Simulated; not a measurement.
# An extra electron or hole in a frame of ionic liquid ethylpyridinium triflate with water from 350 K (113 atoms)

Aim: add and remove one electron in a frame of ionic liquid ethylpyridinium triflate with water from 350 K (113 atoms), with atoms held and relaxed, and read trapping energy and localisation.

Calculated with an electronic-structure code; Kohn-Sham DFT, PBEsol, PAW (set soft_2), plane waves.

## (1) Set-up

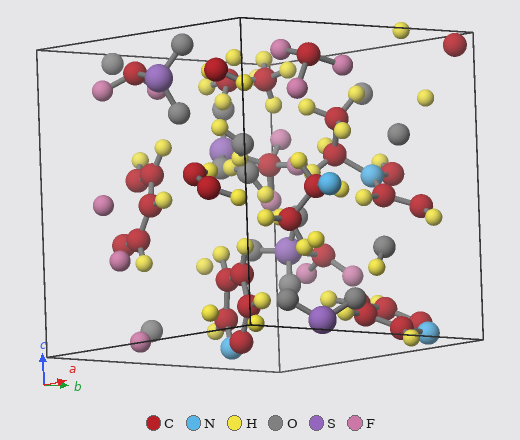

Start, viewed from a free direction; carbon red, nitrogen blue, hydrogen yellow, oxygen grey, sulfur purple, fluorine pink. Bonds to atoms that aren't drawn are left out. Some periodic images of atoms are drawn too.

The cell holds 113 atoms: 32 C, 4 N, 46 H, 15 O, 4 S and 12 F. Cell: a = 10.779 Å, b = 10.779 Å, c = 10.779 Å, α = 90.0°, β = 90.0°, γ = 90.0°. 4 ethylpyridinium, 4 triflate, 3 H2O placed at random, at 1.44 g/cm³; overlaps pushed apart, then 10 ps at 700 K with MMFF94 bonds, angles, torsions, charges and radii (Halgren, J. Comput. Chem. 17, 490 (1996)) in harmonic and 12-6 forms; SPC/E water (Berendsen, Grigera and Straatsma, J. Phys. Chem. 91, 6269 (1987)); charges of ions scaled by 0.8. Snapshot after 30 ps at 350 K and fixed volume.

What the set-up can't give: The network of contacts between molecules at the start is that of the classical potential that made the cell, and needn't be the one that DFT or experiment would give. The Brillouin zone is sampled at Γ only, in a cell whose shortest periodic width is 11 Å. The liquid is relaxed first, so the results are those of a frozen frame at zero temperature.

## (2) Single point at the start

A single point comes first, to see the forces before anything moves.

File input.yaml:

```yaml
crystal:
  lattice:
    - [10.77875, 0.0, 0.0]
    - [0.0, 10.77875, 0.0]
    - [0.0, 0.0, 10.77875]
  atoms:
    - { symbol: C, position: [0.86237, 0.00984, 0.84576] }
    - { symbol: C, position: [0.9205, 0.99023, 0.96762] }
    - { symbol: "N", position: [0.82777, 0.9153, 0.03601] }
    - { symbol: C, position: [0.84387, 0.78863, 0.04424] }
    - { symbol: C, position: [0.75056, 0.7169, 0.09495] }
    - { symbol: C, position: [0.65037, 0.77686, 0.14304] }
    - { symbol: C, position: [0.63444, 0.90466, 0.13511] }
    - { symbol: C, position: [0.72777, 0.97203, 0.08123] }
    - { symbol: H, position: [0.92635, 0.0728, 0.79995] }
    - { symbol: H, position: [0.83962, 0.92774, 0.80048] }
    - { symbol: H, position: [0.77278, 0.06024, 0.85436] }
    - { symbol: H, position: [0.93665, 0.07941, 0.01577] }
    - { symbol: H, position: [0.00915, 0.93688, 0.95498] }
    - { symbol: H, position: [0.92934, 0.75305, 0.00185] }
    - { symbol: H, position: [0.76256, 0.61999, 0.09666] }
    - { symbol: H, position: [0.57448, 0.71557, 0.16348] }
    - { symbol: H, position: [0.54568, 0.95185, 0.16409] }
    - { symbol: H, position: [0.72962, 0.06661, 0.07025] }
    - { symbol: C, position: [0.67045, 0.69078, 0.73919] }
    - { symbol: C, position: [0.59168, 0.74688, 0.6342] }
    - { symbol: "N", position: [0.66448, 0.84087, 0.56105] }
    - { symbol: C, position: [0.6287, 0.95931, 0.57709] }
    - { symbol: C, position: [0.68916, 0.05547, 0.52578] }
    - { symbol: C, position: [0.7995, 0.01681, 0.46794] }
    - { symbol: C, position: [0.8364, 0.89626, 0.44738] }
    - { symbol: C, position: [0.75568, 0.80716, 0.48663] }
    - { symbol: H, position: [0.74625, 0.6475, 0.69055] }
    - { symbol: H, position: [0.69478, 0.75848, 0.8203] }
    - { symbol: H, position: [0.61417, 0.61369, 0.77938] }
    - { symbol: H, position: [0.50328, 0.78698, 0.6728] }
    - { symbol: H, position: [0.56859, 0.66726, 0.57371] }
    - { symbol: H, position: [0.54504, 0.98204, 0.62533] }
    - { symbol: H, position: [0.65695, 0.1477, 0.54356] }
    - { symbol: H, position: [0.86791, 0.08438, 0.43269] }
    - { symbol: H, position: [0.91894, 0.87567, 0.40169] }
    - { symbol: H, position: [0.77483, 0.70463, 0.47247] }
    - { symbol: C, position: [0.77232, 0.38529, 0.38714] }
    - { symbol: C, position: [0.86204, 0.42307, 0.48692] }
    - { symbol: "N", position: [0.99168, 0.36896, 0.47843] }
    - { symbol: C, position: [0.05353, 0.36809, 0.58729] }
    - { symbol: C, position: [0.16957, 0.32882, 0.59122] }
    - { symbol: C, position: [0.22009, 0.27365, 0.48389] }
    - { symbol: C, position: [0.15753, 0.27176, 0.37767] }
    - { symbol: C, position: [0.03696, 0.31565, 0.37496] }
    - { symbol: H, position: [0.67974, 0.42528, 0.40542] }
    - { symbol: H, position: [0.79818, 0.42149, 0.29452] }
    - { symbol: H, position: [0.76505, 0.28812, 0.38747] }
    - { symbol: H, position: [0.82141, 0.38865, 0.57271] }
    - { symbol: H, position: [0.86643, 0.52522, 0.4818] }
    - { symbol: H, position: [0.00914, 0.42198, 0.6599] }
    - { symbol: H, position: [0.22467, 0.3326, 0.67453] }
    - { symbol: H, position: [0.31794, 0.24509, 0.48993] }
    - { symbol: H, position: [0.20706, 0.24957, 0.29582] }
    - { symbol: H, position: [0.97557, 0.316, 0.29589] }
    - { symbol: C, position: [0.36258, 0.65925, 0.89808] }
    - { symbol: C, position: [0.33148, 0.52572, 0.89219] }
    - { symbol: "N", position: [0.36951, 0.47232, 0.0147] }
    - { symbol: C, position: [0.30484, 0.50825, 0.11533] }
    - { symbol: C, position: [0.34975, 0.48064, 0.23888] }
    - { symbol: C, position: [0.47305, 0.43472, 0.24199] }
    - { symbol: C, position: [0.53648, 0.40474, 0.12937] }
    - { symbol: C, position: [0.47689, 0.4189, 0.02051] }
    - { symbol: H, position: [0.46619, 0.66784, 0.91815] }
    - { symbol: H, position: [0.34743, 0.70595, 0.81904] }
    - { symbol: H, position: [0.31341, 0.7008, 0.97069] }
    - { symbol: H, position: [0.36984, 0.46902, 0.81544] }
    - { symbol: H, position: [0.23461, 0.52028, 0.88146] }
    - { symbol: H, position: [0.21744, 0.53738, 0.08748] }
    - { symbol: H, position: [0.30441, 0.49684, 0.32734] }
    - { symbol: H, position: [0.51724, 0.41381, 0.32638] }
    - { symbol: H, position: [0.63246, 0.37771, 0.13625] }
    - { symbol: H, position: [0.52301, 0.38826, 0.9392] }
    - { symbol: O, position: [0.18282, 0.61715, 0.626] }
    - { symbol: S, position: [0.09973, 0.70195, 0.69354] }
    - { symbol: O, position: [0.96923, 0.69209, 0.65677] }
    - { symbol: O, position: [0.10273, 0.70479, 0.83017] }
    - { symbol: C, position: [0.14749, 0.85526, 0.65165] }
    - { symbol: F, position: [0.09451, 0.90394, 0.54357] }
    [... 29 atom lines left out ...]
    - { symbol: O, position: [0.5635, 0.3774, 0.65284] }
    - { symbol: H, position: [0.49255, 0.42557, 0.61745] }
    - { symbol: H, position: [0.53082, 0.30939, 0.70683] }
    - { symbol: O, position: [0.396, 0.54308, 0.5857] }
    - { symbol: H, position: [0.41264, 0.60118, 0.51532] }
    - { symbol: H, position: [0.30728, 0.55064, 0.61173] }
kpoints:
  mp_grid: { grid: [1, 1, 1] }
hamiltonian:
  xc: pbesol
scf:
  occupations: { method: fixed }
output:
  forces: true
```

Command:

```bash
$ dft run input.yaml --threads 4 --pin off --max-ram 8192MiB --backend cpu --events-out ev --progress --plain --runs-dir out
```

Numbers of over 12 decimals in the logs are rounded to 6 here.

Output:

```text
[...]
Pseudopotentials: kind: paw
Pseudopotential: C, paw, valence charge 4, recommended cutoff 420 eV (normal), C.paw
Pseudopotential: N, paw, valence charge 5, recommended cutoff 420 eV (normal), N.paw
Pseudopotential: H, paw, valence charge 1, recommended cutoff 420 eV (normal), H.paw
Pseudopotential: O, paw, valence charge 6, recommended cutoff 420 eV (normal), O.paw
Pseudopotential: S, paw, valence charge 6, recommended cutoff 420 eV (normal), S.paw
Pseudopotential: F, paw, valence charge 7, recommended cutoff 420 eV (normal), F.paw
[... 3 lines on functional and potentials left out ...]
Crystal: 113 atoms, lattice volume = 1252.291 Å³
Basis set: ecut = 420 eV, 24405 PW (Γ), exchange–correlation on 150×150×150 points (8 copies of the dense FFT grid, shifted against one another)
Bands: 309, of which v1, the nominal top of the filled ones, is band 196 counted from 1 (195 counted from 0)
Symmetry: 1 space group operations
Space group: P1 (ITA 1), of the structure as read, at distance tolerance 1.1e-4 Å
k-points: 1
[... 18 lines on functional and potentials left out ...]
Initial density: superposition of atomic densities (neutral atoms: chi_scale 0, normalization atom), corrected by the library's trained network
Initial wavefunctions: pseudopotential atomic-orbital guess
[...]
SCF iter   1: F=—  HF=-31672.329302 eV  |F-HF|=—  |Δ(HF+E_count)|=         —  Δρ=7.85e-3  dr2=1.10e0  ethr=1.77e-3  ⟨swp⟩=5.0  Hψ=1043  notcnv=0  defer=110
preconditioner: auto → Resta (q_TF=auto, 2.248 Å⁻¹)  ε∞=2.6  [insulator: Δε(μ)=2.865 eV  Ē_g=15.849 eV  n_scr=250 (ndim 8)  ℏωp=20.1 eV  f_vac=0.247  ε∞_Penn≈2.6]
SCF iter   2: F=—  HF=-31672.017528 eV  |F-HF|=—  |Δ(HF+E_count)|=   3.12e-1  Δρ=3.14e-3  dr2=1.87e-1  ethr=2.81e-4  ⟨swp⟩=2.0  Hψ=465  notcnv=0  defer=111
SCF iter   3: F=—  HF=-31671.975919 eV  |F-HF|=—  |Δ(HF+E_count)|=   4.16e-2  Δρ=1.67e-3  dr2=4.96e-2  ethr=4.78e-5  ⟨swp⟩=2.0  Hψ=383  notcnv=0  defer=56
automatic band count: iteration 3 solves 254 bands in place of 309: the levels show a gap, and the empty bands left out lie too high to hold charge; the band table lists the bands solved (type scf.n_extra_bands for more)
SCF iter   4: F=—  HF=-31671.962055 eV  |F-HF|=—  |Δ(HF+E_count)|=   1.39e-2  Δρ=6.15e-4  dr2=6.85e-3  ethr=1.26e-5  ⟨swp⟩=3.0  Hψ=442  notcnv=0  defer=56
SCF iter   5: F=—  HF=-31671.961063 eV  |F-HF|=—  |Δ(HF+E_count)|=   9.92e-4  Δρ=2.92e-4  dr2=1.12e-3  ethr=1.75e-6  ⟨swp⟩=2.0  Hψ=390  notcnv=0  defer=56
[...]
SCF iter  10: F=—  HF=-31671.959592 eV  |F-HF|=—  |Δ(HF+E_count)|=   3.57e-7  Δρ=2.99e-6  dr2=1.10e-7  ethr=2.14e-10  ⟨swp⟩=2.0  Hψ=398  notcnv=0  defer=50
SCF iter  11: F=-31671.959592 eV  HF=-31671.959592 eV  |F-HF|=1.14e-8  |Δ(HF+E_count)|=   9.18e-8  Δρ=1.25e-6  dr2=2.06e-8  ethr=2.55e-11  ⟨swp⟩=5.0  Hψ=740  notcnv=0
SCF 1 converged in 11 iterations: F = -31671.959592 eV  dr2 = 2.06e-8
[...]
SCF converged after 11 iterations
Free energy (F): -31671.959592 eV
Harris-Foulkes:  -31671.959592 eV  (|F-HF|=1.14e-8)
Internal energy: -31671.959592 eV  (E = F + TS)
E sigma→0 (E₀):  -31671.959592 eV
Fermi energy:    0.293702 eV
--- Per-component energies (eV) ---
[...]
Σ components = -31671.959592   (vs F -31671.959592, Δ=0.00e0)
--- Forces (eV/Å), atoms counted from 1 ---
  atom   1  C     -0.41961443     2.87254567     0.22976495
  atom   2  C      0.14900780    -0.78596950     0.58753588
  atom   3  N      1.52372597    -1.90676305     0.67043872
  atom   4  C      0.06212352     1.21955290    -0.45740587
[...]
atom 113  H      0.47633389     0.65802331    -0.49539102
  max |Σ_I F_I| component: 1.42e-4 eV/Å
```

Run time: 14 s. Hardware: 4 threads of Arm Neoverse V1, shared host; peak memory 1.4 GiB; 46 s of CPU time.

The column dr2 measures how far the density is from self-consistency, as an energy; F and HF (Harris–Foulkes) agree once it is small.

The r.m.s. force at the start is 1.1 eV/Å.

(Continued in part 2 of 5.)

[Logs are printed without paths, hosts, clocks, repeated set-up lines and the standing remarks that a program may print on its own settings, such as how far it seeks lower states.]

[Hosts, paths, dates, database ids (printed as entryN), source tags and the programs' standing remarks are cut or masked in the printed files.]

[The MMFF94 radii named for the starting cell were scaled by 0.96; in molecules described by MMFF94, hydrogen bound to N, O or S took a small fixed 12-6 site in their place.]
